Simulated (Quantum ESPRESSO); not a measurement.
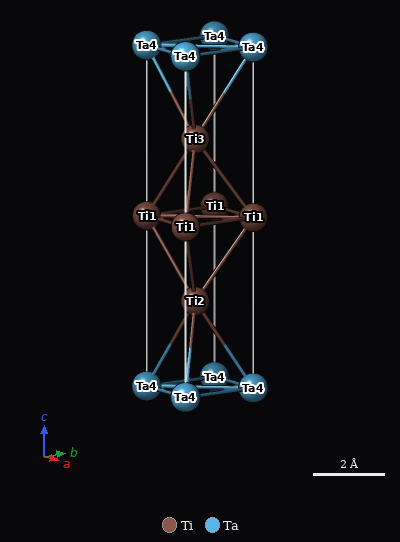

Figure 1. The input geometry (ball-and-stick view of the cell of the calculation, seen slightly off an axis; atoms are numbered from 1 in the order of the input). An atom can appear more than once, as a periodic image. Near neighbours in the periodic cell (some may lie outside the picture): Ti has 12 Ti at 2.90 to 3.05 Å; Ti has 3 Ta at 3.09 Å and 9 Ti at 2.90 to 3.05 Å; Ta has 6 Ta at 3.05 Å and 6 Ti at 3.09 Å.

## Relaxation of cell and atoms of TaTi₃ (part 1 of 2)

System: TaTi₃ (P-6m2, 4 atoms in the cell).
Method: Kohn-Sham DFT of a periodic cell, PBE with D3(BJ), GBRV 1.5 PBE, no spin polarisation (Quantum ESPRESSO 7.5).

The structure was made by swapping elements on the sites of another compound; it need not be a known phase.

**Input file**
```
&CONTROL
  calculation = 'vc-relax'
  prefix = 'pwscf'
  outdir = './tmp'
  pseudo_dir = './pseudo'
  tprnfor = .true.
  tstress = .true.
  disk_io = 'low'
  nstep = 40
  forc_conv_thr = 0.0004
  etot_conv_thr = 1d-05
/
&SYSTEM
  ibrav = 0
  nat = 4
  ntyp = 2
  ecutwfc = 45
  ecutrho = 360
  nbnd = 34
  occupations = 'smearing'
  smearing = 'mv'
  degauss = 0.00734986
  vdw_corr = 'grimme-d3'
  dftd3_version = 4
/
&ELECTRONS
  conv_thr = 8d-10
  electron_maxstep = 120
  mixing_beta = 0.5
  mixing_mode = 'local-TF'
/
&IONS
  ion_dynamics = 'bfgs'
/
&CELL
  cell_dynamics = 'bfgs'
  press = -20
  press_conv_thr = 0.3
/
ATOMIC_SPECIES
Ti    47.8670 ti_pbe_v1.4.uspp.F.UPF
Ta   180.9479 ta_pbe_v1.uspp.F.UPF
CELL_PARAMETERS angstrom
   3.0506422400    0.0000000000    0.0000000000
  -1.5253211200    2.6419336700    0.0000000000
   0.0000000000    0.0000000000    9.6999563200
ATOMIC_POSITIONS crystal
Ti     0.0000000000    0.0000000000    0.5000000000
Ti     0.6666666700    0.3333333300    0.2620335200
Ti     0.6666666700    0.3333333300    0.7379664800
Ta     0.0000000000    0.0000000000    0.0000000000
K_POINTS automatic
7 7 2 0 0 0
```

Run on 1 thread of Intel Xeon (Sapphire Rapids), 16 GiB of memory available, shared host.

Launch command:
```bash
OMP_NUM_THREADS=1 pw.x -in pw.in > pw.out
```

**What the program printed**
```
This program is part of the open-source Quantum ESPRESSO suite
     for quantum simulation of materials; please cite
         "P. Giannozzi et al., J. Phys.:Condens. Matter 21 395502 (2009);
         "P. Giannozzi et al., J. Phys.:Condens. Matter 29 465901 (2017);
         "P. Giannozzi et al., J. Chem. Phys. 152 154105 (2020);
          URL
     in publications or presentations arising from this work. More details at

     Message from routine setup:
     using ibrav=0 with symmetry is DISCOURAGED, use correct ibrav instead

     G-vector sticks info
     --------------------
     sticks:   dense  smooth     PW     G-vecs:    dense   smooth      PW
     Sum         823     421    121                60741    21475    3583

     Using Slab Decomposition

     bravais-lattice index     =            0
     lattice parameter (alat)  =       5.7649  a.u.
     unit-cell volume          =     527.5694 (a.u.)^3
     number of atoms/cell      =            4
     number of atomic types    =            2
     number of electrons       =        49.00
     number of Kohn-Sham states=           34
     kinetic-energy cutoff     =      45.0000  Ry
     charge density cutoff     =     360.0000  Ry
     scf convergence threshold =      8.0E-10
     mixing beta               =       0.5000
     number of iterations used =            8  local-TF  mixing
     energy convergence thresh.=      1.0E-05
     force convergence thresh. =      4.0E-04
     press convergence thresh. =      3.0E-01
     Exchange-correlation= SLA  PW   PBE  PBE
                           (   1   4   3   4   0   0   0)
     nstep                     =           40

     celldm(1)=   5.764878  celldm(2)=   0.000000  celldm(3)=   0.000000
     celldm(4)=   0.000000  celldm(5)=   0.000000  celldm(6)=   0.000000

     crystal axes: (cart. coord. in units of alat)
               a(1) = (   1.000000   0.000000   0.000000 )
               a(2) = (  -0.500000   0.866025   0.000000 )
               a(3) = (   0.000000   0.000000   3.179644 )

     reciprocal axes: (cart. coord. in units 2 pi/alat)
               b(1) = (  1.000000  0.577350 -0.000000 )
               b(2) = (  0.000000  1.154701  0.000000 )
               b(3) = (  0.000000 -0.000000  0.314501 )

     PseudoPot. # 1 for Ti read from file:
     ti_pbe_v1.4.uspp.F.UPF
     Pseudo is Ultrasoft + core correction, Zval = 12.0
     Generated by new atomic code, or converted to UPF format
     Using radial grid of  851 points,  6 beta functions with:
                l(1) =   0
                l(2) =   0
                l(3) =   1
                l(4) =   1
                l(5) =   2
                l(6) =   2
     Q(r) pseudized with  6 coefficients,  rinner =    1.000   1.000   1.000
                                                       1.000   1.000

     PseudoPot. # 2 for Ta read from file:
     ta_pbe_v1.uspp.F.UPF
     Pseudo is Ultrasoft + core correction, Zval = 13.0
     Generated by new atomic code, or converted to UPF format
     Using radial grid of  921 points,  7 beta functions with:
                l(1) =   0
                l(2) =   0
                l(3) =   1
                l(4) =   1
                l(5) =   2
                l(6) =   2
                l(7) =   3
     Q(r) pseudized with  6 coefficients,  rinner =    1.300   1.300   1.300
                                                       1.300   1.300   1.300
                                                       1.300

     atomic species   valence    mass     pseudopotential
     Ti               12.00    47.86700     Ti( 1.00)
     Ta               13.00   180.94790     Ta( 1.00)

     12 Sym. Ops. (no inversion) found

   Cartesian axes

     site n.     atom                  positions (alat units)
         1        Ti     tau(   1) = (   0.0000000   0.0000000   1.5898220  )
         2        Ti     tau(   2) = (   0.5000000   0.2886751   0.8331733  )
         3        Ti     tau(   3) = (   0.5000000   0.2886751   2.3464707  )
         4        Ta     tau(   4) = (   0.0000000   0.0000000   0.0000000  )

     --------------------------------------------
     DFT-D3 Dispersion Correction (3-body terms):
     --------------------------------------------
       Reference C6 values for interpolation:

         atom   Coordination number   C6
         Ti         0.000          2723.84
         Ti         1.830           604.00
         Ti         3.868           643.18
         Ta         0.000          2327.65
         Ta         1.946          1319.50
         Ta         2.899           917.54

       Values used:

         atom   Coordination number  R0_AB[au]  C6      C8
         Ti         9.949            3.557    643.18  76289.64
         Ti         9.762            3.557    643.18  76289.64
         Ti         9.762            3.557    643.18  76289.64
         Ta        10.614            3.872    917.54 163439.10

         Molecular C6 ( Ry / a.u.^6 ) =     11305.78

     number of k points=    16  Marzari-Vanderbilt smearing, width (Ry)=  0.0073
                       cart. coord. in units 2pi/alat
        k(    1) = (   0.0000000   0.0000000   0.0000000), wk =   0.0204082
        k(    2) = (   0.0000000   0.0000000  -0.1572503), wk =   0.0204082
        k(    3) = (   0.0000000   0.1649572   0.0000000), wk =   0.1224490
        k(    4) = (   0.0000000   0.1649572  -0.1572503), wk =   0.1224490
        k(    5) = (   0.0000000   0.3299144   0.0000000), wk =   0.1224490
        k(    6) = (   0.0000000   0.3299144  -0.1572503), wk =   0.1224490
        k(    7) = (   0.0000000   0.4948717   0.0000000), wk =   0.1224490
        k(    8) = (   0.0000000   0.4948717  -0.1572503), wk =   0.1224490
        k(    9) = (   0.1428571   0.2474358   0.0000000), wk =   0.1224490
        k(   10) = (   0.1428571   0.2474358  -0.1572503), wk =   0.1224490
        k(   11) = (   0.1428571   0.4123931   0.0000000), wk =   0.2448980
        k(   12) = (   0.1428571   0.4123931  -0.1572503), wk =   0.2448980
        k(   13) = (   0.1428571   0.5773503   0.0000000), wk =   0.1224490
        k(   14) = (   0.1428571   0.5773503  -0.1572503), wk =   0.1224490
        k(   15) = (   0.2857143   0.4948717   0.0000000), wk =   0.1224490
        k(   16) = (   0.2857143   0.4948717  -0.1572503), wk =   0.1224490

     Dense  grid:    60741 G-vectors     FFT dimensions: (  36,  36, 120)

     Smooth grid:    21475 G-vectors     FFT dimensions: (  25,  25,  80)

     Check: negative core charge=   -0.000010

     Initial potential from superposition of free atoms

     starting charge      45.9988, renormalised to      49.0000

     negative rho (up, down):  1.035E-01 0.000E+00
     Starting wfcs are   43 randomized atomic wfcs

     Self-consistent Calculation

     iteration #  1     ecut=    45.00 Ry     beta= 0.50
     Davidson diagonalization with overlap
     ethr =  1.00E-02,  avg # of iterations =  4.8

     negative rho (up, down):  8.820E-02 0.000E+00

     total energy              =    -499.80551873 Ry
     estimated scf accuracy    <      86.04718190 Ry

     iteration #  2     ecut=    45.00 Ry     beta= 0.50
     Davidson diagonalization with overlap
     ethr =  1.00E-02,  avg # of iterations =  2.4

     negative rho (up, down):  8.181E-02 0.000E+00

     total energy              =    -499.78031209 Ry
     estimated scf accuracy    <      21.87404698 Ry

     iteration #  3     ecut=    45.00 Ry     beta= 0.50
     Davidson diagonalization with overlap
     ethr =  1.00E-02,  avg # of iterations =  2.2

     negative rho (up, down):  7.675E-02 0.000E+00

     total energy              =    -496.37081358 Ry
     estimated scf accuracy    <      16.30693819 Ry

     iteration #  4     ecut=    45.00 Ry     beta= 0.50
     Davidson diagonalization with overlap
     ethr =  1.00E-02,  avg # of iterations =  6.2

     negative rho (up, down):  9.048E-02 0.000E+00

     total energy              =    -496.93225346 Ry
     estimated scf accuracy    <      50.55094227 Ry

     iteration #  5     ecut=    45.00 Ry     beta= 0.50
     Davidson diagonalization with overlap
     ethr =  1.00E-02,  avg # of iterations =  2.8

     negative rho (up, down):  9.441E-02 0.000E+00

     total energy              =    -499.84679062 Ry
     estimated scf accuracy    <       0.85641383 Ry

     iteration #  6     ecut=    45.00 Ry     beta= 0.50
     Davidson diagonalization with overlap
     ethr =  1.75E-03,  avg # of iterations =  4.4

     negative rho (up, down):  9.605E-02 0.000E+00

     total energy              =    -499.57058142 Ry
     estimated scf accuracy    <       2.69627643 Ry

     iteration #  7     ecut=    45.00 Ry     beta= 0.50
     Davidson diagonalization with overlap
     ethr =  1.75E-03,  avg # of iterations =  1.8

     negative rho (up, down):  9.640E-02 0.000E+00

     total energy              =    -499.76335179 Ry
     estimated scf accuracy    <       0.28413148 Ry

     iteration #  8     ecut=    45.00 Ry     beta= 0.50
     Davidson diagonalization with overlap
     ethr =  5.80E-04,  avg # of iterations =  1.5

     negative rho (up, down):  9.772E-02 0.000E+00

     total energy              =    -499.74133203 Ry
     estimated scf accuracy    <       0.30836365 Ry

     iteration #  9     ecut=    45.00 Ry     beta= 0.50
     Davidson diagonalization with overlap
     ethr =  5.80E-04,  avg # of iterations =  1.0

     negative rho (up, down):  9.910E-02 0.000E+00

     total energy              =    -499.73329550 Ry
     estimated scf accuracy    <       0.11065307 Ry

     iteration # 10     ecut=    45.00 Ry     beta= 0.50
     Davidson diagonalization with overlap
     ethr =  2.26E-04,  avg # of iterations =  1.4

     negative rho (up, down):  9.970E-02 0.000E+00

     total energy              =    -499.73402581 Ry
     estimated scf accuracy    <       0.01953804 Ry

[... 117 further cycles ...]
     iteration # 11     ecut=    45.00 Ry     beta= 0.50
     Davidson diagonalization with overlap
     ethr =  8.38E-05,  avg # of iterations =  1.7

     negative rho (up, down):  9.899E-02 0.000E+00

     total energy              =    -499.77279372 Ry
     estimated scf accuracy    <       0.01188787 Ry

     iteration # 12     ecut=    45.00 Ry     beta= 0.50
     Davidson diagonalization with overlap
     ethr =  2.43E-05,  avg # of iterations =  3.7

     negative rho (up, down):  9.927E-02 0.000E+00

     total energy              =    -499.77319342 Ry
     estimated scf accuracy    <       0.00059343 Ry

     iteration # 13     ecut=    45.00 Ry     beta= 0.50
     Davidson diagonalization with overlap
     ethr =  1.21E-06,  avg # of iterations =  7.0

     negative rho (up, down):  9.921E-02 0.000E+00

     total energy              =    -499.77330667 Ry
     estimated scf accuracy    <       0.00009511 Ry

     iteration # 14     ecut=    45.00 Ry     beta= 0.50
     Davidson diagonalization with overlap
     ethr =  1.94E-07,  avg # of iterations =  1.9

     negative rho (up, down):  9.921E-02 0.000E+00

     total energy              =    -499.77331602 Ry
     estimated scf accuracy    <       0.00000522 Ry

     iteration # 15     ecut=    45.00 Ry     beta= 0.50
     Davidson diagonalization with overlap
     ethr =  1.07E-08,  avg # of iterations =  3.2

     negative rho (up, down):  9.923E-02 0.000E+00

     total energy              =    -499.77331637 Ry
     estimated scf accuracy    <       0.00000289 Ry

     iteration # 16     ecut=    45.00 Ry     beta= 0.50
     Davidson diagonalization with overlap
     ethr =  5.89E-09,  avg # of iterations =  1.8

     negative rho (up, down):  9.922E-02 0.000E+00

     total energy              =    -499.77331651 Ry
     estimated scf accuracy    <       0.00000029 Ry

     iteration # 17     ecut=    45.00 Ry     beta= 0.50
     Davidson diagonalization with overlap
     ethr =  5.95E-10,  avg # of iterations =  2.9

     negative rho (up, down):  9.922E-02 0.000E+00

     total energy              =    -499.77331654 Ry
     estimated scf accuracy    <          9.6E-09 Ry
```

Time and hardware: the PBE+D3(BJ) cell relaxation behind this (4 atoms in its input) took 7.9 min (wall time) on one thread of Intel Xeon Platinum 8488C (Sapphire Rapids). The machine was shared, so the time is rough.
